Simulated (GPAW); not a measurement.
# TlBr (Pm-3m): G0W0 with GPAW, start to end, part 2 of 2

How does a plane-wave GW calculation on TlBr (Pm-3m) run from the first input to the gap?

GPAW 26.7.0; PBE and many-body steps on it, plane waves. Known limits of the many-body steps: not at the basis limit; no spin-orbit coupling; coarse k mesh.

So far. Step 3 (Bands along the symmetry lines): The gap is 1.811 eV, as in the run before at this level. Step 4 (Empty states on the mesh, 4×4×4 mesh, 947 bands): On this mesh the gap is 1.811 eV.

### 5. Screening and self-energy, 4×4×4 mesh, 154 bands, screening to 105 eV

G0W0 replaces the xc potential by the self-energy, built once from these orbitals. Only a window of levels is corrected, while the sums run over the empty bands that the input names.

This step: G0W0 on PBE, plane waves, PAW.

run.py reads:

```python
import json
import numpy as np
from gpaw.mpi import world
from gpaw.response.g0w0 import G0W0

gw = G0W0('full.gpw',
    filename='gw',
    kpts=[0, 4],
    bands=(8, 12),
    ecut=105,
    nbands=154,
    integrate_gamma='WS',
    ppa=True)
gw.calculate()
res = {mode: {k: v for k, v in r.items() if k != 'sigma_eskwn'}
       for mode, r in gw.all_results.items()}

if world.rank == 0:
    with open('result.json', 'w') as f:
        json.dump(res, f, default=lambda x: x.tolist())
```

Command:

```sh
mpirun -n 4 gpaw python run.py
```

Numbers of over 12 decimals in the logs are rounded to 6 here.

What it wrote:

```text
Using integrator: PointIntegrator
FrequencyGridDescriptor(from 0.000+0.000j to 0.000+27.211j eV, 2 points)
Nonperiodic BCs:  [False False False]
Using integrator: PointIntegrator
FrequencyGridDescriptor(from 0.000+0.000j to 0.000+27.211j eV, 2 points)
Nonperiodic BCs:  [False False False]
  ___  _ _ _
 |   || | | |
 | | || | | |
 |__ ||_____|
 |___|

BZ k-points: Symmetries present (total): 48

  [... matrices ...]
64 k-points: 4 x 4 x 4 Monkhorst-Pack grid + [1/8,1/8,1/8]
10 k-points in the irreducible part of the Brillouin zone
       k-points in crystal coordinates                weights
   0:     0.00000000    0.00000000    0.00000000          1/64
   1:     0.25000000    0.00000000    0.00000000          6/64
   2:     0.25000000    0.25000000    0.00000000         12/64
   3:     0.25000000    0.25000000    0.25000000          8/64
   4:     0.50000000    0.00000000    0.00000000          3/64
   5:     0.50000000    0.25000000    0.00000000         12/64
   6:     0.50000000    0.25000000    0.25000000         12/64
   7:     0.50000000    0.50000000    0.00000000          3/64
   8:     0.50000000    0.50000000    0.25000000          6/64
   9:     0.50000000    0.50000000    0.50000000          1/64

Distributing spins, k-points and bands (1 x 2 x 4) over 4 processes
Number of blocks: 1

Quasi particle states:
k-points (IBZ indices): [0, 4]
Band range: (8, 12)
  [... matrices ...]
Computational parameters:
Plane wave cut-off: 105 eV
Number of bands: 154
Coulomb cutoff: None
Broadening: 0.1 eV

fxc modes: GW
Kernel: RPA
Using Godby-Needs plasmon-pole approximation:
  Fitting energy: i*E0, E0 = 1.000 Hartree
Summing all q:

Calculating screened Coulomb potential
No Coulomb truncation
FrequencyGridDescriptor(from 0.000+0.000j to 0.000+27.211j eV, 2 points)
Removing empty qpoint cache files...

Calculating chi0 body with:
    Ground state adapter containing:
    Number of spins: 1
    Number of kpoints: 64
    Number of irreducible kpoints: 10
    Number of completely occupied states: 10
    Number of partially occupied states: 10
    Occupied states memory: 1.220703125 M / cpu

    Linear response parametrization:
    q_c: [0.0, 0.0, 0.0]
    Number of frequency points: 2
    Planewave cutoff: 105.0
    Number of bands: 154
    Number of planewaves: 171
    Broadening (eta): 1e-06
    comm.size: 4
    kncomm.size: 4
    blockcomm.size: 1

    Memory estimate of potentially large arrays:
        chi0_wGG: 0.892365 M / cpu
Integrating chi0 body.

Symmetries of q_c:
    Direct symmetries (Uq -> q): 48
    Indirect symmetries (TUq -> q): 0
In total 48 allowed symmetries.

  [... matrices ...]
10 groups of equivalent kpoints. 84.375% reduction.

Integral kind: response function
Integrating chi0 head and wings.

Symmetries of q_c:
    Direct symmetries (Uq -> q): 48
    Indirect symmetries (TUq -> q): 0
In total 48 allowed symmetries.

  [... matrices ...]
10 groups of equivalent kpoints. 84.375% reduction.

Integral kind: response function wings

Calculating chi0 body with:
    Ground state adapter containing:
    Number of spins: 1
    Number of kpoints: 64
    Number of irreducible kpoints: 10
    Number of completely occupied states: 10
    Number of partially occupied states: 10
    Occupied states memory: 1.220703125 M / cpu

    Linear response parametrization:
[... the further q-points ...]

Results:
f:      Occupation numbers
eps:     KS-eigenvalues [eV]
vxc:     KS vxc [eV]
exx:     Exact exchange [eV]
sigma:   Self-energies [eV]
dsigma:  Self-energy derivatives
Z:       Renormalization factors
qp:      QP-energies [eV]

k-point 0 (0): (0.000, 0.000, 0.000)                GW
band       f     eps     vxc     exx   sigma  dsigma       Z      qp
                                                                   GW
   8   1.000   1.839 -15.021 -18.730   2.544  -0.278   0.782   0.927
   9   1.000   1.839 -15.021 -18.730   2.544  -0.278   0.782   0.927
  10   0.000  10.163  -9.274  -5.135  -4.031  -0.228   0.815  10.251
  11   0.000  10.163  -9.274  -5.135  -4.031  -0.228   0.815  10.251

k-point 1 (4): (0.500, 0.000, 0.000)                GW
band       f     eps     vxc     exx   sigma  dsigma       Z      qp
                                                                   GW
   8   1.000   2.341 -16.115 -19.673   2.479  -0.275   0.785   1.493
   9   1.000   3.171 -16.654 -18.881   1.347  -0.250   0.800   2.468
  10   0.000   4.983 -10.224  -6.880  -3.113  -0.208   0.828   5.173
  11   0.000   8.878 -11.053  -6.604  -3.818  -0.223   0.818   9.394
```

Wall time 29 s (4 MPI ranks of Arm Neoverse V2, shared host); peak memory 1.2 GiB.

Numbers from this step:

```
G0W0 gap on the points computed              : 2.706 eV
least direct G0W0 gap on the computed points : 2.706 eV
Z at the valence top                         : 0.8001
Z at the conduction bottom                   : 0.8276
starting gap on the mesh                     : 1.811 eV
k of the valence top                         : 0.5, 0, 0
k of the conduction bottom                   : 0.5, 0, 0
```

The gap on the mesh goes from 1.81 eV to 2.71 eV, a correction of +0.89 eV.

Limits: finite bands, cutoff and mesh; no spin-orbit coupling; coarse k mesh. v1 is the top filled band, c1 the lowest empty one. The levels before and after the correction (eV, zero at the valence-band top of each column):

|  | conduction bottom | valence top |
| --- | --- | --- |
| Kohn-Sham | 1.81 | 0.00 |
| G0W0 | 2.71 | 0.00 |

|  | level | energy (eV) |
| --- | --- | --- |
| Kohn-Sham | (0.5 0 0) v2 | -0.831 |
| Kohn-Sham | (0.5 0 0) v1 | 0.000 |
| Kohn-Sham | (0.5 0 0) c1 | 1.811 |
| Kohn-Sham | (0.5 0 0) c2 | 5.706 |
| G0W0 | (0.5 0 0) v2 | -0.974 |
| G0W0 | (0.5 0 0) v1 | 0.000 |
| G0W0 | (0.5 0 0) c1 | 2.706 |
| G0W0 | (0.5 0 0) c2 | 6.926 |

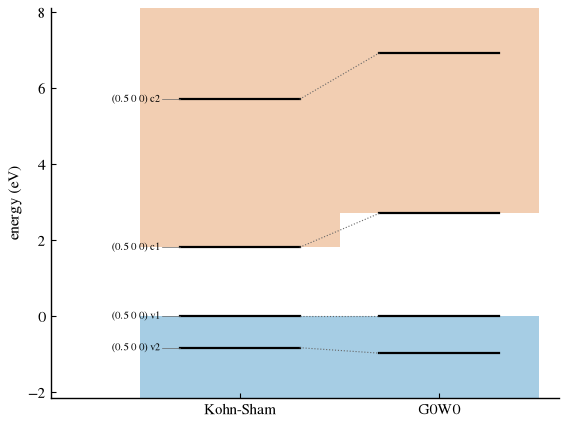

Levels before and after the correction. Shaded: valence and conduction bands.

### 6. Where the time went

Times are wall times on 4 MPI ranks of Arm Neoverse V2, shared host, good to a factor of about two.

| step | time | share | memory (GiB) |
| --- | --- | --- | --- |
| ground state | 3.9 s | 7 % | 0.58 |
| bands along the symmetry lines | 5.5 s | 10 % | 0.66 |
| empty states on the mesh | 15 s | 28 % | 1.3 |
| screening and self-energy | 29 s | 55 % | 1.2 |

### 7. Summary of results

```json
{
  "PBE gap": "1.81 eV, direct",
  "G0W0 gap on the mesh": "2.71 eV",
  "GW settings": "4×4×4 mesh, 154 bands, screening to 105 eV, Godby-Needs plasmon pole",
  "known limits": "not at the basis limit; no spin-orbit coupling; coarse k mesh"
}
```

In words: G0W0 moves the gap on the mesh from 1.81 eV to 2.71 eV (+0.89 eV), with Z of 0.80 and 0.83 at the edges. Only 2 of the mesh's irreducible points were corrected, so a valley elsewhere could overtake. The dearest step here is «screening and self-energy». Bands and cutoff are finite, so the gap is not at the basis limit. The miss can reach some tenths of an eV and take either sign; the mesh is an error of its own. These stock PAW sets were not made for GW; the filled d or f shell of Br lies in the frozen core, which bears on start and correction. In the G0W0 run levels were corrected at 2 k points alone, so a gap called «on the mesh» is the least over those, and an edge elsewhere would be missed. The 4×4×4 mesh is coarse for this cell, which bears on the long-range parts of exchange and screening. Where an edge is built on 6p states of lead, bismuth or thallium, scalar-relativistic gaps usually stand too wide, by a few tenths to over one eV. The many-body steps are scalar-relativistic: spin-orbit coupling is not in them.

[Paths, hosts, dates, memory and timing lines, banners, echoed tables and standing remarks are left out of the program output.]

[Logs are printed without paths, hosts, clocks, repeated set-up lines and the standing remarks that a program may print on its own settings, such as how far it seeks lower states.]

[Runs of the session that timed out or met a known fault of the program may be left out.]

[Hosts, paths, dates, database ids (printed as entryN), source tags and the programs' standing remarks are cut or masked in the printed files.]
